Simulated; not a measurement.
Run report: MoTe2, single-point calculation

System: MoTe2 (6 atoms in the cell).
Method: DFT PBE, scalar-relativistic, plane waves, PAW, no spin polarisation.

The structure derives from an entry of the Crystallography Open Database. It belongs to a series of runs on one base structure; here: all atoms moved at random (sigma 0.06 A a component), cell strained at random (sigma 0.05). Figures and captions count atoms from 1; the log counts them from 0 in places.

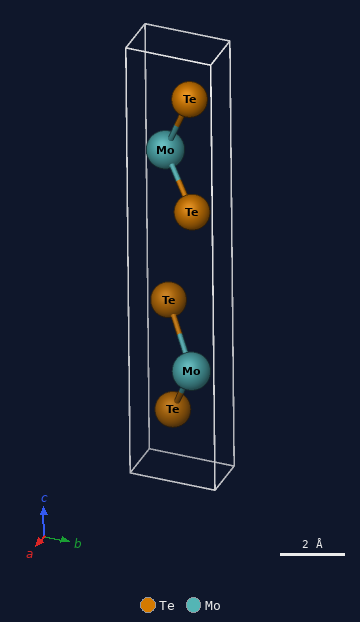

*The structure (ball-and-stick view of the cell of the calculation, set on other vectors, seen slightly off an axis). An atom can appear more than once, as a periodic image.*

Input
```yaml
crystal:
  lattice:
    - [3.4108251741, -0.1429143958, 0.0265916273]
    - [-1.8291800844, 2.9005867605, 0.0581328735]
    - [0.1056167328, 0.3275894069, 14.0069232915]
  atoms:
    - { symbol: Te, position: [0.3320836214, 0.6568043266, 0.6168510622] }
    - { symbol: Te, position: [0.7090437778, 0.3699540142, 0.1154514279] }
    - { symbol: Te, position: [0.3108215099, 0.6700703464, 0.8740968153] }
    - { symbol: Te, position: [0.6503992485, 0.3355367249, 0.3777063229] }
    - { symbol: Mo, position: [0.3265863048, 0.63665894, 0.2631864205] }
    - { symbol: Mo, position: [0.6710655376, 0.3309756479, 0.7527079512] }
basis:
  ecutwfc: 420
kpoints:
  mp_grid: { grid: [12, 12, 2] }
hamiltonian:
  xc: pbe
scf:
  occupations: { method: gaussian, width: 0.05 }
output:
  forces: true
  stress: true
  eigenvalues: true
  write_density: true
  write_potential: true
  elf: true
  volumetric_format: npy
```

Launched with:
```bash
dft run input.yaml --threads 2 --pin off --max-ram 5120MiB --backend cpu --events-out ev --progress --plain --runs-dir out
```

Log
```
Engine: dft, x86_64-unknown-linux-gnu
Pseudopotentials: kind: paw
Pseudopotential: Te, paw, valence charge 16, recommended cutoff 420 eV (normal), Te.paw
Pseudopotential: Mo, paw, valence charge 14, recommended cutoff 420 eV (normal), Mo.paw
Functional definition: PBE
  parameter kappa = 0.804
  parameter beta = 0.06672455060314922
  exchange = pbe_x(kappa = kappa, mu = beta*pi^2/3)
  correlation = pbe_c(beta = beta)
Crystal: 6 atoms, lattice volume = 134.824 Å³
Basis set: ecut = 420 eV, 2653 PW (Γ), exchange–correlation on 48×48×192 points (8 copies of the dense FFT grid, shifted against one another)
Bands: 56, of which v1, the nominal top of the filled ones, is band 46 counted from 1 (45 counted from 0)
Symmetry: 1 space group operations
Space group: P1 (ITA 1), of the structure as read, at distance tolerance 5.1e-5 Å
k-points: 148 of 288 (time reversal used)
Non-local potential: Te, projectors of the file, l = 0: 2, l = 1: 2, l = 2: 2, l = 3: 2
Non-local potential: Mo, projectors of the file, l = 0: 3, l = 1: 2, l = 2: 2, l = 3: 1
PAW form: soft (Blöchl's): semilocal exchange-correlation on the pseudo side does not see the compensation charge
PAW one-centre angular grid: Te, 590 points (default); XC on 64 Gauss nodes
PAW one-centre angular grid: Mo, 590 points (default); XC on 64 Gauss nodes
Initial density: superposition of atomic densities (neutral atoms: chi_scale 0, normalization atom), corrected by the library's trained network
Initial wavefunctions: pseudopotential atomic-orbital guess
Functional: x = pbe(κ = 0.804, μ = 0.2195149727645171), c = pbe(β = 0.06672455060314922)
SCF iter   1: F=—  HF=-37831.131642 eV  |F-HF|=—  |Δ(HF+E_count)|=         —  Δρ=6.10e-3  dr2=4.62e-2  ethr=1.77e-3  ⟨swp⟩=7.2  Hψ=32218  notcnv=0  defer=41
preconditioner: auto → LDOS  [metal: Δε(μ)=0.052 eV  Ē_g=8.028 eV  σ=0.050 eV  W_gap=0.48  n_scr=46 (ndim 8)  ℏωp=19.2 eV  f_vac=0.011  D(μ)=0.71/eV (n_scr^D=4)  β→1.0]
SCF iter   2: F=—  HF=-37831.157307 eV  |F-HF|=—  |Δ(HF+E_count)|=   2.57e-2  Δρ=4.40e-3  dr2=2.12e-1  ethr=5.02e-5  ⟨swp⟩=3.0  Hψ=18048  notcnv=0  defer=395
preconditioner: auto → Kerker (q_TF=auto, 2.560 Å⁻¹)  [metal: Δε(μ)=0.004 eV  Ē_g=8.040 eV  σ=0.050 eV  W_gap=0.05  n_scr=46 (ndim 8)  ℏωp=19.2 eV  f_vac=0.009  D(μ)=1.14/eV (n_scr^D=4)  β→0.5]
SCF iter   3: F=—  HF=-37831.132601 eV  |F-HF|=—  |Δ(HF+E_count)|=   2.47e-2  Δρ=1.99e-3  dr2=4.06e-3  ethr=5.02e-5  ⟨swp⟩=2.5  Hψ=11270  notcnv=0  defer=395
SCF iter   4: F=—  HF=-37831.133602 eV  |F-HF|=—  |Δ(HF+E_count)|=   1.00e-3  Δρ=3.32e-4  dr2=8.18e-4  ethr=4.41e-6  ⟨swp⟩=2.2  Hψ=9914  notcnv=0  defer=395
SCF iter   5: F=—  HF=-37831.133588 eV  |F-HF|=—  |Δ(HF+E_count)|=   1.39e-5  Δρ=1.06e-4  dr2=1.18e-4  ethr=8.89e-7  ⟨swp⟩=1.8  Hψ=8351  notcnv=0  defer=395
SCF iter   6: F=—  HF=-37831.133580 eV  |F-HF|=—  |Δ(HF+E_count)|=   7.82e-6  Δρ=4.24e-5  dr2=3.25e-5  ethr=1.29e-7  ⟨swp⟩=1.3  Hψ=8050  notcnv=0  defer=395
SCF iter   7: F=—  HF=-37831.133555 eV  |F-HF|=—  |Δ(HF+E_count)|=   2.47e-5  Δρ=2.02e-5  dr2=9.14e-6  ethr=3.53e-8  ⟨swp⟩=1.3  Hψ=8245  notcnv=0  defer=395
SCF iter   8: F=—  HF=-37831.133554 eV  |F-HF|=—  |Δ(HF+E_count)|=   8.23e-7  Δρ=9.24e-6  dr2=1.77e-6  ethr=9.93e-9  ⟨swp⟩=2.0  Hψ=8810  notcnv=0  defer=395
SCF iter   9: F=—  HF=-37831.133554 eV  |F-HF|=—  |Δ(HF+E_count)|=   1.44e-7  Δρ=4.06e-6  dr2=3.06e-7  ethr=1.92e-9  ⟨swp⟩=1.5  Hψ=8121  notcnv=0  defer=395
SCF iter  10: F=-37831.133554 eV  HF=-37831.133554 eV  |F-HF|=4.86e-8  |Δ(HF+E_count)|=   2.92e-8  Δρ=2.06e-6  dr2=5.51e-8  ethr=1.09e-10  ⟨swp⟩=14.2  Hψ=53882  notcnv=0
SCF 1 converged in 10 iterations: F = -37831.133554 eV  dr2 = 5.51e-8
  greatest PAW one-centre occupation: 0.998 electrons in one spin orbital (limit 2), on the Mo atom at site 4 (counted from 0), in its partial waves of l = 0
```

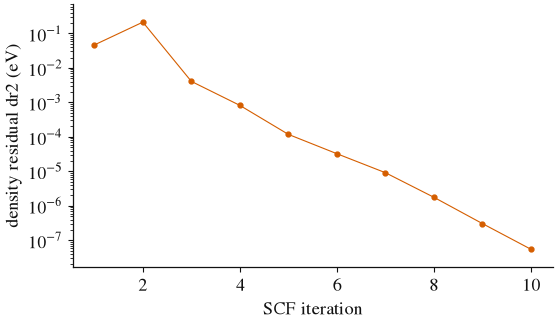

*Convergence of the self-consistent field: density residual dr2 against the SCF iteration.*

The residual comes down, with one marked jump up, by a factor of about 5, at step 2.

```
SCF converged after 10 iterations
Free energy (F): -37831.133554 eV
Harris-Foulkes:  -37831.133554 eV  (|F-HF|=4.86e-8)
Internal energy: -37831.132426 eV  (E = F + TS)
E sigma→0 (E₀):  -37831.132990 eV
Entropy (-TS):   -0.001128 eV (-0.188 meV/atom)
Fermi energy:    14.943956 eV
--- Per-component energies (eV) ---
  E_band       = -980.316103
  E_kinetic    = 1628.315551
  E_local      = -7012.756598  (includes V_loc(G=0)·N_el)
  E_nonlocal   = -950.177453
  E_hartree    = 4026.472478
  E_xc         = -873.044511
  E_vxc        = -886.767285  (∫ρ·V_xc dr)
  E_paw        = -25055.354798  (= ΣΔE_a)
  E_vpaw       = -1811.876837  (= ΣTr[D̂ρ^β])
  E_aug_tail   = -0.000634  (compensation charges beyond the density's cutoff)
  E_ewald      = -9594.586461
  E_smearing   = -0.001128  (= −TS)
  E_closure    = 0.000000  (closes the sum)
  Σ components = -37831.133554   (vs F -37831.133554, Δ=0.00e0)
--- Forces (eV/Å), atoms counted from 1 ---
  atom   1  Te     0.59565964     0.48861507    -0.31147387
  atom   2  Te    -0.18362120    -0.43211009     1.04517400
  atom   3  Te     1.21365946    -1.45418151     3.37792215
  atom   4  Te    -0.02188257    -1.58549536     4.63153461
  atom   5  Mo     0.15593545     2.03639318    -5.70684136
  atom   6  Mo    -1.75975173     0.94678004    -3.03632353
  max |Σ_I F_I| component: 8.00e-6 eV/Å
--- Stress (GPa, compression-positive) ---
       17.847913       7.193648       1.088238
        7.193648      21.539612      -6.427032
        1.088238      -6.427032      16.696869
  P = ⅓ Tr σ = 18.6948 GPa (186.948 kbar)
--- Band table (eV; the first three rows and the last of 148) ---
  k-point 0: bands = ["-46.1978", "-46.1751", "-22.5334", "-22.5043", "-22.5040", "-22.4884", "-22.4835", "-22.4821", "-22.4596", "-22.4589", "-22.4462", "-22.4421", "-22.4342", "-22.4147", "-22.4003", "-22.3911", "-22.3818", "-22.3772", "-22.3674", "-22.3643", "-22.3447", "-22.3163", "-20.5241", "-20.4752", "-20.2462", "-20.2402", "-20.0984", "-20.0558", "0.5688", "0.9192", "1.4426", "1.9684", "7.9021", "9.2094", "10.5416", "11.9808", "11.9888", "12.4008", "12.8896", "13.0437", "13.2618", "13.3301", "13.7271", "13.9130", "14.2735", "14.4201", "17.1244", "17.1467", "17.8936", "18.1148", "18.5069", "18.5943", "19.1888", "19.3145", "20.5289", "21.2208"]
  k-point 1: bands = ["-46.1978", "-46.1751", "-22.5334", "-22.5043", "-22.5040", "-22.4884", "-22.4836", "-22.4821", "-22.4596", "-22.4588", "-22.4462", "-22.4421", "-22.4342", "-22.4147", "-22.4003", "-22.3911", "-22.3818", "-22.3772", "-22.3674", "-22.3643", "-22.3447", "-22.3163", "-20.5241", "-20.4752", "-20.2462", "-20.2402", "-20.0984", "-20.0558", "0.6631", "0.7428", "1.7304", "1.7560", "8.3540", "8.4500", "11.3669", "11.7688", "11.9912", "12.0079", "12.8999", "13.0501", "13.2552", "13.3657", "13.7141", "13.9393", "14.2732", "14.4179", "17.1021", "17.1762", "17.9461", "18.0467", "18.5228", "18.5940", "19.2041", "19.2969", "20.9888", "21.1566"]
  k-point 2: bands = ["-46.1960", "-46.1734", "-22.5295", "-22.5047", "-22.5013", "-22.4850", "-22.4818", "-22.4807", "-22.4609", "-22.4594", "-22.4483", "-22.4417", "-22.4342", "-22.4162", "-22.4035", "-22.3910", "-22.3816", "-22.3772", "-22.3676", "-22.3628", "-22.3468", "-22.3148", "-20.5146", "-20.4677", "-20.2502", "-20.2439", "-20.1179", "-20.0745", "0.6951", "1.0421", "1.5440", "2.0589", "8.0382", "9.3366", "10.5434", "11.9599", "12.0005", "12.3701", "12.6610", "12.9184", "13.1639", "13.2689", "13.4059", "13.9315", "14.0895", "14.6292", "16.8910", "17.0967", "17.4936", "17.7280", "18.0136", "18.2324", "18.6370", "18.8452", "20.6854", "21.6096"]
  k-point 147: bands = ["-46.1835", "-46.1607", "-22.5380", "-22.5185", "-22.4955", "-22.4902", "-22.4807", "-22.4641", "-22.4600", "-22.4467", "-22.4353", "-22.4249", "-22.4179", "-22.4167", "-22.4079", "-22.4000", "-22.3912", "-22.3780", "-22.3684", "-22.3546", "-22.3460", "-22.2983", "-20.4933", "-20.4646", "-20.4128", "-20.3468", "-20.1282", "-20.0871", "2.8551", "2.9237", "3.2329", "3.3653", "7.8957", "7.9292", "8.7254", "8.8810", "10.3090", "10.5840", "11.7356", "11.9018", "12.3926", "12.6317", "12.9491", "13.1050", "15.0978", "15.3290", "15.9870", "16.1596", "16.2855", "16.3764", "17.1963", "17.7533", "18.3899", "18.7808", "18.9796", "19.0894"]
```

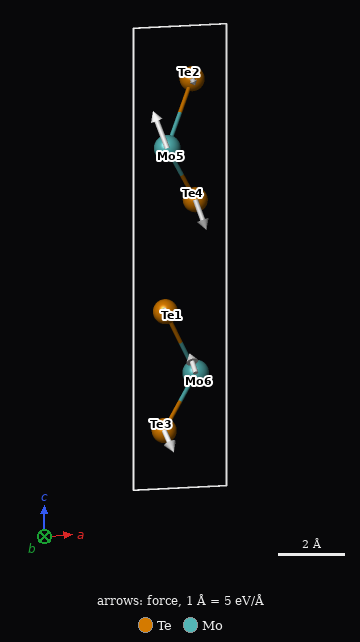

*Forces on the atoms as white arrows (ball-and-stick view of the cell of the calculation, set on other vectors, along the b axis; atoms are numbered from 1 in the order of the input).*

The largest act on Mo5 (6.06 eV/Å); Te4 (4.90 eV/Å); Te3 (3.87 eV/Å); Mo6 (3.63 eV/Å). The geometry is not a stationary point of this energy.

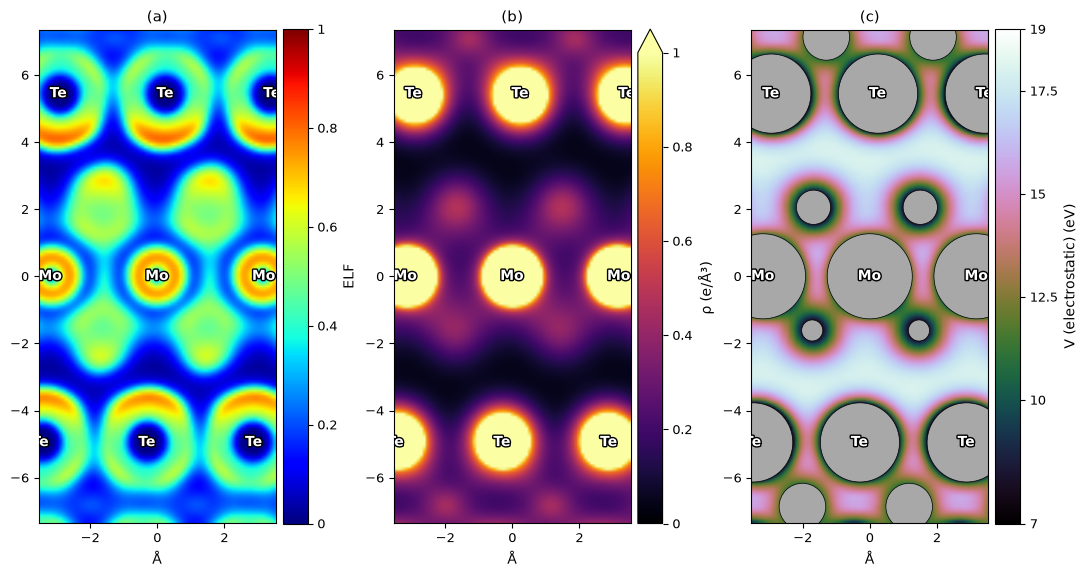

*(a) ELF; (b) valence pseudo-density; (c) electrostatic potential energy of an electron on the (010) plane of the conventional cell. Grey discs, where drawn, cover atomic cores.*

Atoms in the plane: Te and Mo. Te–Te (3.18 Å): ρ is about 0.23 e/Å³ halfway; the ELF is about 0.35 at the midpoint. Away from the nuclei the density in this plane falls to 0.04 e/Å³ at its lowest. The strong features right at Mo lie inside the PAW spheres (semicore, d or f shells) and say nothing about bonding. Outside the cores the potential energy rises away from the atoms and is highest about 2.0 Å from the nearest atoms; outside the discs it spans about 11 eV, and its zero is arbitrary. In a PAW calculation such maps are meaningful between the atoms, not at the nuclei.

Key numbers

- outcome: converged
- space group (tolerance 0.01 Å): P1 (1)
- electrons treated: 92
- free energy: −37831.1336 eV
- Fermi energy: 14.944 eV
- gap on the k-point mesh: none (metallic)
- pressure: 18.69 GPa
- largest force (length of the vector): 6.061 eV/Å
- hardware: 2 threads of AMD EPYC (Zen 5), 32 GiB of memory available, shared host
- wall time: 20 s (CPU time 40 s)
- peak memory: 1 GiB

Remarks

The cell is under a pressure of 18.7 GPa at this level, so it is not at its equilibrium volume.
